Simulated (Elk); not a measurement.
# Energy-loss spectra of HfB at finite momentum

What would EELS show for HfB at finite q?

Calculated with Elk 11.2.3 (patched build); DFT, PBE, all-electron APW+lo, Dirac cores, scalar-relativistic bands, RPA, finite momentum transfer.

## Step 1: Set-up

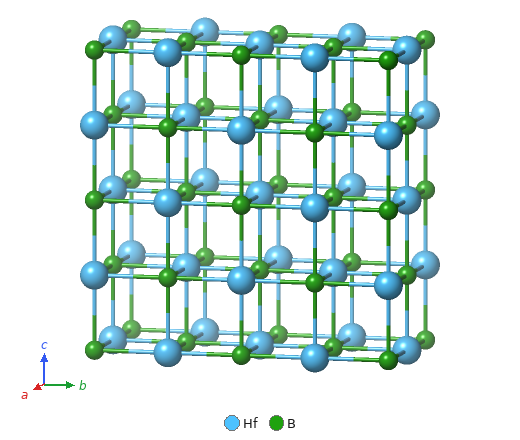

The starting structure, seen slightly off an axis (hafnium blue, boron green). 1×2×2 cells are drawn. This picture shows the conventional cell, with its axes. Some periodic images of atoms are drawn too.

## Step 2: Ground state

The self-consistent density comes first; it also tells whether there is a gap, which decides the occupations and the need for a Drude term.

This step: DFT, PBE, all-electron APW+lo, Dirac cores, scalar-relativistic bands, ground state (Elk 11.2.3 (patched build)).

elk.in reads:

```
tasks
  0
  120

xctype
  20

nempty
  10

lorbcnd
  .true.

rgkmax
  7.0

swidth
  0.0018375

maxscl
  100

epsengy
  1e-05

sppath
  './'

avec
  0.000000000000 4.365267347886 4.365267347886
  4.365267347886 0.000000000000 4.365267347886
  4.365267347886 4.365267347886 0.000000000000

atoms
  2
  'Hf.in'
  1
  0.500000000000 0.500000000000 0.500000000000   0.000 0.000 0.000
  'B.in'
  1
  0.000000000000 0.000000000000 0.000000000000   0.000 0.000 0.000

ngridk
  9 9 9
```

The run is started by

```console
$ OMP_NUM_THREADS=2 elk
```

Numbers of over 12 decimals in the logs are rounded to 6 here.

What it wrote:

```text
┌─────────────────────────┐
│ Elk code version 11.2.3 │
└─────────────────────────┘

All units are atomic (Hartree, Bohr, etc.)

┌─────────────────────────────────────────────────┐
│ Ground-state run starting from atomic densities │
└─────────────────────────────────────────────────┘

Lattice vectors :
   0.000000000       4.365267348       4.365267348
   4.365267348       0.000000000       4.365267348
   4.365267348       4.365267348       0.000000000

Reciprocal lattice vectors :
 -0.7196793239      0.7196793239      0.7196793239
[...]
interstitial                :    2.759689794
 muffin-tins (core leakage)
  species : 1 (Hf)
   atom 1                    :    70.44415364     (  0.9750965688E-06)
  species : 2 (B)
   atom 1                    :    3.796156565     (  0.1517848871E-03)
 total in muffin-tins        :    74.24031021
 total calculated charge     :    77.00044252
 total charge                :    77.00000000
 error                       :   0.4425248128E-03

┌──────────────────────────────┐
│ Self-consistent loop stopped │
└──────────────────────────────┘

Warning : core states of species 2 leak from the muffin-tin :   0.1517848871E-03

Wrote STATE.OUT
[key lines of the parts left out:]
total energy                :     -15122.703214944
```

Elapsed: 13 s, on 2 threads of Intel Xeon Platinum 8488C (Sapphire Rapids), shared host; peak memory 0.07 GiB.

This step gave:

```
total energy           : -15123 Ha
Fermi energy           : 10.19 eV
DOS at the Fermi level : 0.7225 states/eV/cell
```

There are states at the Fermi level within the smearing, so the occupations stay smeared.

## Step 3: Loss at finite momentum

At finite momentum transfer the loss function −Im 1/ε shows plasmons and single-particle transitions.

This step: DFT, PBE, all-electron APW+lo, Dirac cores, scalar-relativistic bands, RPA, finite momentum transfer (Elk 11.2.3 (patched build)).

elk.in, as its differences from that of step 2:

```diff
@@ -1,4 +1,12 @@
 tasks
-  0
-  120
+  320
+
+fxctype
+  1
+
+gmaxrf
+  2.5
+
+vecql
+  0.444444444444 0.000000000000 0.000000000000
 
@@ -17,9 +25,7 @@
 swidth
-  0.0018375
+  0.0110248
 
-maxscl
-  100
-
-epsengy
-  1e-05
+wplot
+  400 100 0
+  0.0 1.10248
```

The run is started by

```console
$ OMP_NUM_THREADS=2 elk
```

What it wrote:

```text
┌─────────────────────────────────┐
│ Elk code version 11.2.3 started │
└─────────────────────────────────┘

Info(readinput): the functional depends on the density's gradient
 muffin-tin radial points multiplied by    2.00000
 (not where nrmtscf is given)

┌────────────────────┐
│ Current task : 320 │
└────────────────────┘
Info(checkmt): changed muffin-tin radius of species 1 (Hf) from   2.8000 to   2.6267
Info(checkmt): changed muffin-tin radius of species 2 (B) from   1.8000 to   1.6886

Info(findsymcrys): atomic basis shift (lattice) :
  0.5000000000      0.5000000000      0.5000000000
See GEOMETRY.OUT for new atomic positions

Info(tddftlr):
 Dielectric tensor written to EPSILON_TDDFT.OUT
 Inverse written to EPSINV_TDDFT.OUT
 q-vector (lattice coordinates) :
  0.4444444444       0.000000000       0.000000000
 q-vector length :   0.5540094018

┌──────────────────┐
│ Elk code stopped │
└──────────────────┘
```

Elapsed: 4.5 min, on 2 threads; peak memory 0.12 GiB; 9 min of CPU time.

Read-outs, printed or worked out from the files:

```
centre of weight of the strongest loss peak in the window : 23.59 eV
```

|q| = 1.05 Å⁻¹. The momentum lies along (-0.58, 0.58, 0.58); sum at mesh points, not converged in k. Table of loss function −Im 1/ε(q,E), q = 1.05 Å⁻¹ by energy loss; read off at these points:

```
energy loss (eV)  loss function −Im 1/ε(q,E), q = 1.05 Å⁻¹
            2.50                                    0.0471
            5.00                                    0.0817
            7.50                                     0.166
           10.00                                     0.321
           12.50                                     0.288
           15.00                                     0.372
           17.50                                     0.527
           20.00                                     0.879
           22.50                                      1.02
           24.52                                      1.25
           25.00                                      1.17
           25.95                                      1.22
           27.50                                     0.780
```

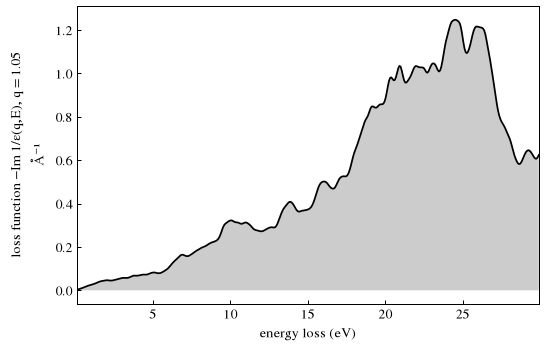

Loss function −Im 1/ε(q,E), q = 1.05 Å⁻¹ against energy loss.

The loss function −Im 1/ε(q,E), q = 1.05 Å⁻¹ has its highest peak at 24.5 eV.

## Step 4: Loss at larger momentum

The inverse dielectric function at finite momentum is what electrons and inelastic X-rays measure.

elk.in, as its differences from that of step 3:

```diff
@@ -10,3 +10,3 @@
 vecql
-  0.444444444444 0.000000000000 0.000000000000
+  1.555555555556 0.000000000000 0.000000000000
 
@@ -29,3 +29,3 @@
   400 100 0
-  0.0 1.10248
+  0.0 1.46997
```

The run is started by

```console
$ OMP_NUM_THREADS=2 elk
```

What it wrote:

```text
┌─────────────────────────────────┐
│ Elk code version 11.2.3 started │
└─────────────────────────────────┘

Info(readinput): the functional depends on the density's gradient
 muffin-tin radial points multiplied by    2.00000
 (not where nrmtscf is given)

┌────────────────────┐
│ Current task : 320 │
└────────────────────┘
Info(checkmt): changed muffin-tin radius of species 1 (Hf) from   2.8000 to   2.6267
Info(checkmt): changed muffin-tin radius of species 2 (B) from   1.8000 to   1.6886

Info(findsymcrys): atomic basis shift (lattice) :
  0.5000000000      0.5000000000      0.5000000000
See GEOMETRY.OUT for new atomic positions

Info(tddftlr):
 Dielectric tensor written to EPSILON_TDDFT.OUT
 Inverse written to EPSINV_TDDFT.OUT
 q-vector (lattice coordinates) :
   1.555555556       0.000000000       0.000000000
 q-vector length :    1.939032906

┌──────────────────┐
│ Elk code stopped │
└──────────────────┘
```

It took 4.1 min on 2 threads; peak memory 0.11 GiB.

The loss function −Im 1/ε(q,E), q = 3.66 Å⁻¹ has structure finer than the step of the table below, so its rows give means over 2 eV, whole bins alone (the curve runs from 0.1000 to 37.8 eV). Peaks (eV: height): 17.6: 0.112, 26.8: 0.119, 32.6: 0.174, 36.6: 0.184.

|q| = 3.66 Å⁻¹. The momentum lies along (-0.58, 0.58, 0.58); shown as far as the bands summed reach, 38 eV; sum at mesh points, not converged in k. The loss function −Im 1/ε(q,E), q = 3.66 Å⁻¹ by energy loss; means over each step:

```csv
energy loss (eV),"loss function −Im 1/ε(q,E), q = 3.66 Å⁻¹"
2,0.0210
4,0.0346
6,0.0406
8,0.0528
10,0.0535
12,0.0623
14,0.0879
16,0.0931
18,0.0995
20,0.0822
22,0.0652
24,0.0909
26,0.107
28,0.0995
30,0.125
32,0.152
34,0.154
36,0.175
```

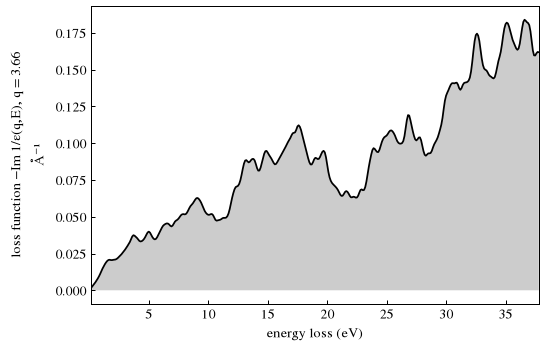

Loss function −Im 1/ε(q,E), q = 3.66 Å⁻¹, plotted against energy loss.

## Step 5: Outcome

| Quantity | Value |
| --- | --- |
| centre of weight of the strongest loss peak in the window (loss at finite momentum, q = 1.05 per Å) | 23.6 eV |

At q = 1.05 Å⁻¹ the loss function has distinct maxima near 10.1 eV, 20.9 eV, 24.5 eV and 25.9 eV. Heights and fine structure depend on the k-mesh and the broadening typed. Spin-orbit coupling is left out although heavy atoms are present. The window ends at 30 eV, and stronger loss can lie above it. Besides steps told in other documents, this task had 4 runs with a known fault of program or setting; those not told in a step above aren't shown.

[Machine, clock and banner lines and Python warnings are left out of the logs.]

[Logs are printed without paths, hosts, clocks, repeated set-up lines and the standing remarks that a program may print on its own settings, such as how far it seeks lower states.]

[Hosts, paths, dates, database ids (printed as entryN), source tags and the programs' standing remarks are cut or masked in the printed files.]
